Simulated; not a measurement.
# ZrO+ (doublet): one geometry, many settings

What do other methods and options give for ZrO+ (doublet) at this geometry, and how long do they take?

Method: the settings change from run to run; program: unnamed code, Gaussian basis.

24 further runs of the same task are left out: 11 for a known fault of the program, 3 that didn't finish, 10 set aside as unsound or not needed.

### Step 1. The system

The geometry is a PBE0/def2-TZVP stationary point (not a proven minimum) of the parent state, kept for this charge and spin. No spin-orbit coupling is included. Elements past krypton take def2 core potentials.

2 atoms, charge 1, spin multiplicity 2.

Atoms are counted from 1 here; the program's logs count them from 0.

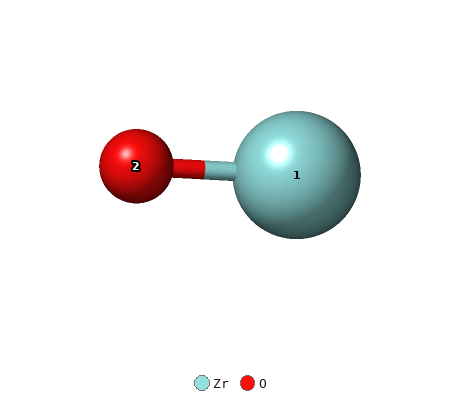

The structure; zirconium light teal, oxygen red; atoms are numbered from 1 in the order of the file.

### Step 2. HF/def2-SVP

The input, in.yaml:

```yaml
crystal:
  periodic: [false, false, false]
  atoms:
    - {symbol: Zr, position_ang: [0.000000, 0.000000, 0.000000]}
    - {symbol: O, position_ang: [0.000000, 0.000000, 1.723000]}
basis:
  gaussian: {orbitals: def2-SVP, fitting: {mean_field: def2-universal-jkfit}}
total_charge: 1
magnetization: {spin_polarized: false, initial_magnetization: 1}
hamiltonian: {xc: hf}
output: {orbitals: {seedname: orbitals}}
```

Command:

```console
$ dft run in.yaml --threads 1 --pin off --events-out ev --progress --plain --max-ram 2393MiB
```

The log of the run:

```text
Functional definition: HF
  name "HF"
  cite "Fock, Z. Phys. 61, 126 (1930) doi:10.1007/BF01340294"
  parent pbe
  exchange = exact_x
  correlation = 0
332 factors; integrals over basis functions are off by at most 9.3e-2 eV
mean field evaluation 1: about -3271.7969 eV, gradient 9.8e1 eV
mean field evaluation 2: about -3158.1981 eV, gradient 2.0e2 eV
mean field evaluation 4: about -3293.7211 eV, gradient 6.7e0 eV
mean field evaluation 8: about -3293.8240 eV, gradient 2.8e-2 eV
mean field evaluation 16: about -3293.8240 eV, gradient 2.3e-5 eV
mean field evaluation 32: about -3290.7981 eV, gradient 7.4e-1 eV
mean field evaluation 64: about -3290.0767 eV, gradient 3.8e0 eV
mean field evaluation 96: about -3281.4508 eV, gradient 5.6e0 eV
mean field evaluation 128: about -3294.2896 eV, gradient 6.8e0 eV
mean field -3294.47815771 eV, -121.0698392183 hartree, gradient 2.0e-5 eV, S^2 0.750000; 4 other end points of the search recorded, 0 dependent functions left out
reference -3294.47815771 eV, -121.0698392183 hartree; 10, 9 occupied and 35, 36 virtual orbitals, 332 factors
Total energy: -3294.47815771 eV, -121.0698392183 hartree
```

Run time: 0.63 s. Hardware: 1 thread of Arm Neoverse V2, shared host.

### Step 3. BCCD(T) on ROHF/def2-SVP

The input, in.yaml:

```yaml
crystal:
  periodic: [false, false, false]
  atoms:
    - {symbol: Zr, position_ang: [0.000000, 0.000000, 0.000000]}
    - {symbol: O, position_ang: [0.000000, 0.000000, 1.723000]}
basis:
  gaussian: {orbitals: def2-SVP, point_charges: [{charge: -0.50, position_ang: [3.804, 0.919, -0.991]}]}
total_charge: 1
magnetization: {spin_polarized: false, initial_magnetization: 1}
correlation: {method: bccd_t, electrons: all}
scf: {lower_state_search: off}
```

The command is unchanged.

The log of the run, cut to the lines that bear on the results:

```text
Functional definition: HF
  name "HF"
  cite "Fock, Z. Phys. 61, 126 (1930) doi:10.1007/BF01340294"
  parent pbe
[...]
456 factors; integrals over basis functions are off by at most 7.8e-4 eV
[...]
mean field -3296.49835842 eV, -121.1440802251 hartree, gradient 1.8e-6 eV, S^2 0.750000; 0 other end points of the search recorded, 0 dependent functions left out
reference -3296.49835842 eV, -121.1440802251 hartree; 10, 9 occupied and 35, 36 virtual orbitals, 456 factors
second order -11.02774012 eV of doubles, -0.04304628 eV of singles
cycle   1  -9.34175508 eV  change     1.7e0 eV  update   2.1e-1
[...]
cycle  14  -10.46148601 eV  change    2.1e-5 eV  update   8.3e-6
perturbative correction -0.68449527 eV, -0.0251547373 hartree
Total energy: -3307.64433970 eV, -121.5536874822 hartree
Checks for a lower state left out: stability, starts, cluster_reference, orbital_swaps, neighbouring_geometries, increment
```

Wall time 3.1 s (1 thread of Arm Neoverse V2, shared host).

From the report: correlation -11.1460 eV; largest double amplitude 0.06.

### Step 4. BCCD(T) on ROHF/def2-SVP

The input, in.yaml:

```yaml
crystal:
  periodic: [false, false, false]
  atoms:
    - {symbol: Zr, position_ang: [0.000000, 0.000000, 0.000000]}
    - {symbol: O, position_ang: [0.000000, 0.000000, 1.723000]}
basis:
  gaussian: {orbitals: def2-SVP}
total_charge: 1
magnetization: {spin_polarized: false, initial_magnetization: 1}
correlation: {method: bccd_t, electrons: outside_noble_gas}
scf: {lower_state_search: off}
output: {forces: true}
```

Same command.

The log of the run, cut to the lines that bear on the results:

```text
Functional definition: HF
  name "HF"
  cite "Fock, Z. Phys. 61, 126 (1930) doi:10.1007/BF01340294"
  parent pbe
[...]
456 factors; integrals over basis functions are off by at most 7.8e-4 eV
[...]
mean field -3294.47949345 eV, -121.0698883060 hartree, gradient 3.5e-6 eV, S^2 0.750000; 0 other end points of the search recorded, 0 dependent functions left out
5 core orbitals not correlated: weight in the atoms' cores, before any rotation towards them, 0.922 or more for the frozen orbitals, at most 0.069 for the correlated occupied ones
reference -3294.47949345 eV, -121.0698883060 hartree; 5, 4 occupied and 35, 36 virtual orbitals, 456 factors
second order -7.67048978 eV of doubles, -0.00457972 eV of singles
cycle   1  -5.97059147 eV  change     1.7e0 eV  update   2.0e-1
[...]
cycle  19  -6.98557852 eV  change   -4.9e-7 eV  update   2.4e-7
perturbative correction -0.55969701 eV, -0.0205684856 hartree
[...]
Total energy: -3302.02476898 eV, -121.3471720671 hartree
Atom 0 at     0.000000     0.000000     0.000000 Å, force     0.000000    -0.000000     0.153590 eV/Å
Atom 1 at     0.000000     0.000000     1.723000 Å, force    -0.000000    -0.000000    -0.153591 eV/Å
Dipole moment:    -0.000000     0.000000    -1.328231 e Å
Checks for a lower state left out: starts, cluster_reference, orbital_swaps, neighbouring_geometries, increment
```

Run time: 3.5 s. Hardware: 1 thread of Arm Neoverse V2, shared host.

From the report: correlation -7.5453 eV; largest double amplitude 0.06.

### Step 5. BCCD(T) on UHF/def2-SVP

Edit in.yaml of step 4 so:

```diff
@@ -8,5 +8,3 @@
 total_charge: 1
-magnetization: {spin_polarized: false, initial_magnetization: 1}
+magnetization: {spin_polarized: true, initial_magnetization: 1}
 correlation: {method: bccd_t, electrons: outside_noble_gas}
-scf: {lower_state_search: off}
-output: {forces: true}
```

The command is unchanged.

The log of the run, cut to the lines that bear on the results:

```text
Functional definition: HF
  name "HF"
  cite "Fock, Z. Phys. 61, 126 (1930) doi:10.1007/BF01340294"
  parent pbe
[...]
456 factors; integrals over basis functions are off by at most 7.8e-4 eV
[...]
mean field -3294.55987801 eV, -121.0728423838 hartree, gradient 4.5e-6 eV, S^2 0.780850; 22 other end points of the search recorded, 0 dependent functions left out
determinant -3294.55987801 eV, -121.0728423838 hartree, with singles and doubles -3301.60363398 eV, -121.3316956416 hartree
determinant -3293.85200318 eV, -121.0468284636 hartree, with singles and doubles -3301.13651268 eV, -121.3145292502 hartree
determinant -3292.55057180 eV, -120.9990017426 hartree, with singles and doubles -3299.50330486 eV, -121.2545099700 hartree
determinant -3292.23162688 eV, -120.9872807331 hartree, with singles and doubles -3297.38253338 eV, -121.1765730555 hartree
[...]
determinant -3291.59280522 eV, -120.9638044700 hartree, with singles and doubles -3297.03872919 eV, -121.1639384848 hartree
determinant -3294.55987801 eV, -121.0728423838 hartree, with singles and doubles -3301.60859437 eV, -121.3318779326 hartree
determinant -3293.85200318 eV, -121.0468284636 hartree, with singles and doubles -3301.14119535 eV, -121.3147013354 hartree
5 core orbitals not correlated: weight in the atoms' cores, before any rotation towards them, 0.913 or more for the frozen orbitals, at most 0.078 for the correlated occupied ones
reference -3294.55987801 eV, -121.0728423838 hartree; 5, 4 occupied and 35, 36 virtual orbitals, 456 factors
second order -7.61207239 eV of doubles, -0.00000000 eV of singles
cycle   1  -6.89257434 eV  change    1.6e-1 eV  update   4.7e-2
[...]
cycle  13  -6.95044927 eV  change   -6.9e-7 eV  update   2.7e-6
perturbative correction -0.55891490 eV, -0.0205397439 hartree
Total energy: -3302.06924218 eV, -121.3488064272 hartree
```

Wall time 9.5 s (1 thread of Arm Neoverse V2, shared host).

From the report: ⟨S²⟩ of the determinant 0.781 (pure doublet: 0.75); correlation -7.5094 eV; largest double amplitude 0.06.

### Step 6. NEVPT2(1,10)/def2-SVP

The input, in.yaml:

```yaml
crystal:
  periodic: [false, false, false]
  atoms:
    - {symbol: Zr, position_ang: [0.000000, 0.000000, 0.000000]}
    - {symbol: O, position_ang: [0.000000, 0.000000, 1.723000]}
basis:
  gaussian: {orbitals: def2-SVP}
total_charge: 1
magnetization: {spin_polarized: false, initial_magnetization: 1}
hamiltonian: {pseudopotentials: {relativity: none}}
correlation: {method: sc_nevpt2, electrons: outside_noble_gas, active_space: {window: {electrons: 1, orbitals: 10}}}
```

The command is unchanged.

The log of the run, cut to the lines that bear on the results:

```text
Functional definition: HF
  name "HF"
  cite "Fock, Z. Phys. 61, 126 (1930) doi:10.1007/BF01340294"
  parent pbe
[...]
456 factors; integrals over basis functions are off by at most 7.8e-4 eV
[...]
mean field -3294.47949345 eV, -121.0698883060 hartree, gradient 3.5e-6 eV, S^2 0.750000; 10 other end points of the search recorded, 0 dependent functions left out
reference -3294.47949345 eV, -121.0698883060 hartree; 10, 9 occupied and 35, 36 virtual orbitals, 456 factors
state -3294.47949345 eV, -121.0698883060 hartree
state -3294.47949345 eV, -121.0698883060 hartree; corrected -3301.91638628 eV, -121.3431890763 hartree
WARN: 9 active orbitals are nearly empty or full. The corrections depend on them more than the energy does, and are more stable in an active space without them
Total energy: -3301.91638628 eV, -121.3431890763 hartree
```

It took 7.5 s on 1 thread of Arm Neoverse V2, shared host.

From the report: 5 determinants; active occupations 1.00, 0.00, 0.00, 0.00, 0.00, 0.00, 0.00, 0.00, 0.00, 0.00. The report marks this result as in doubt.

### Step 7. CCSD on UHF/def2-SVPD

The input, in.yaml:

```yaml
crystal:
  periodic: [false, false, false]
  atoms:
    - {symbol: Zr, position_ang: [0.000000, 0.000000, 0.000000]}
    - {symbol: O, position_ang: [0.000000, 0.000000, 1.723000]}
basis:
  gaussian: {orbitals: def2-SVPD}
total_charge: 1
magnetization: {spin_polarized: true, initial_magnetization: 1}
correlation: {method: ccsd, electrons: outside_noble_gas, diis_vectors: 2}
output: {forces: true}
```

The command is unchanged.

The log of the run, cut to the lines that bear on the results:

```text
Functional definition: HF
  name "HF"
  cite "Fock, Z. Phys. 61, 126 (1930) doi:10.1007/BF01340294"
  parent pbe
[...]
540 factors; integrals over basis functions are off by at most 5.1e-4 eV
[...]
mean field -3294.69828973 eV, -121.0779289210 hartree, gradient 1.4e-6 eV, S^2 0.778842; 22 other end points of the search recorded, 0 dependent functions left out
determinant -3294.69828973 eV, -121.0779289210 hartree, with singles and doubles -3301.91886779 eV, -121.3432802704 hartree
determinant -3294.00397362 eV, -121.0524132744 hartree, with singles and doubles -3301.45491227 eV, -121.3262302194 hartree
determinant -3292.79006243 eV, -121.0078028611 hartree, with singles and doubles -3299.96021102 eV, -121.2713009615 hartree
determinant -3292.35083989 eV, -120.9916617304 hartree, with singles and doubles -3297.64828071 eV, -121.1863390899 hartree
[...]
determinant -3294.69828973 eV, -121.0779289210 hartree, with singles and doubles -3301.92203698 eV, -121.3433967358 hartree
determinant -3294.00397362 eV, -121.0524132744 hartree, with singles and doubles -3301.45574836 eV, -121.3262609451 hartree
5 core orbitals not correlated: weight in the atoms' cores, before any rotation towards them, 0.914 or more for the frozen orbitals, at most 0.077 for the correlated occupied ones
reference -3294.69828973 eV, -121.0779289210 hartree; 5, 4 occupied and 47, 48 virtual orbitals, 540 factors
second order -7.79886435 eV of doubles, -0.00000000 eV of singles
cycle   1  -7.22375192 eV  change   -4.7e-6 eV  update   4.5e-6
[...]
cycle   9  -7.22375097 eV  change   -3.1e-7 eV  update   3.9e-7
[...]
Total energy: -3301.92204070 eV, -121.3433968727 hartree
Atom 0 at     0.000000     0.000000     0.000000 Å, force     0.000000    -0.000000     0.690655 eV/Å
Atom 1 at     0.000000     0.000000     1.723000 Å, force    -0.000000    -0.000000    -0.690655 eV/Å
Dipole moment:     0.000000     0.000000    -1.421918 e Å
```

Run time: 15 s. Hardware: 1 thread of Arm Neoverse V2, shared host.

From the report: ⟨S²⟩ of the determinant 0.779 (pure doublet: 0.75); correlation -7.2238 eV; T1 0.037; largest double amplitude 0.04.

### Step 8. BCCD(T)/def2-SVP

The input, in.yaml:

```yaml
crystal:
  periodic: [false, false, false]
  atoms:
    - {symbol: Zr, position_ang: [0.000000, 0.000000, 0.000000]}
    - {symbol: O, position_ang: [0.000000, 0.000000, 1.723000]}
basis:
  gaussian: {orbitals: def2-SVP}
total_charge: 1
magnetization: {spin_polarized: true, initial_magnetization: 1}
hamiltonian: {xc: {name: r2SCAN}}
correlation: {method: bccd_t, electrons: valence}
```

Launched as before.

The log of the run, cut to the lines that bear on the results:

```text
Functional definition: r2SCAN
  name "r2SCAN"
  cite "Furness, Kaplan, Ning, Perdew & Sun, J. Phys. Chem. Lett. 11, 8208 (2020) doi:10.1021/acs.jpclett.0c02405"
  cite "Furness, Kaplan, Ning, Perdew & Sun, J. Phys. Chem. Lett. 11, 9248 (2020) doi:10.1021/acs.jpclett.0c03077"
  parent r2scan
[...]
456 factors; integrals over basis functions are off by at most 7.8e-4 eV
[...]
mean field -3317.40907469 eV, -121.9125348741 hartree, gradient 1.5e-6 eV, S^2 0.759493; 7 other end points of the search recorded, 0 dependent functions left out
1 core orbitals not correlated: weight in the atoms' cores, before any rotation towards them, 1.000 or more for the frozen orbitals, at most 0.000 for the correlated occupied ones
reference -3293.95959749 eV, -121.0507824816 hartree; 9, 8 occupied and 35, 36 virtual orbitals, 456 factors
second order -12.13642623 eV of doubles, -0.53751849 eV of singles
cycle   1  -9.10884042 eV  change     3.5e0 eV  update   2.9e-1
[...]
cycle  19  -10.96033634 eV  change   -1.3e-5 eV  update   1.4e-5
perturbative correction -0.69748365 eV, -0.0256320515 hartree
Total energy: -3305.61741748 eV, -121.4791994644 hartree
```

Run time: 22 s. Hardware: 1 thread of Arm Neoverse V2, shared host.

From the report: ⟨S²⟩ of the determinant 0.759 (pure doublet: 0.75); correlation -11.6578 eV; largest double amplitude 0.06.

### Step 9. The runs in one table

 † marks a result that the program doubts.

```tsv
level	correlated	functions	energy (eV)	time
HF/def2-SVP		45	-3294.4782	0.63 s
BCCD(T) on ROHF/def2-SVP (beside a point charge)	all	45	-3307.6443	3.1 s
BCCD(T) on ROHF/def2-SVP	outside noble gas	45	-3302.0248	3.5 s
BCCD(T) on UHF/def2-SVP	outside noble gas	45	-3302.0692	9.5 s
NEVPT2(1,10)/def2-SVP †	outside noble gas	45	-3301.9164	7.5 s
CCSD on UHF/def2-SVPD	outside noble gas	57	-3301.9220	15 s
BCCD(T)/def2-SVP (on r2SCAN orbitals)	valence	45	-3305.6174	22 s
```

### Step 10. Results

| quantity | value |
| --- | --- |
| runs | 7 |
| quickest | HF/def2-SVP, 0.63 s |
| slowest | BCCD(T)/def2-SVP (on r2SCAN orbitals), 22 s |

Total energies in different bases, with other cores or another treatment of relativity can't be set against each other. BCCD(T)/def2-SVP (on r2SCAN orbitals) took 34 times as long as HF/def2-SVP; the jobs differ in more than the method.
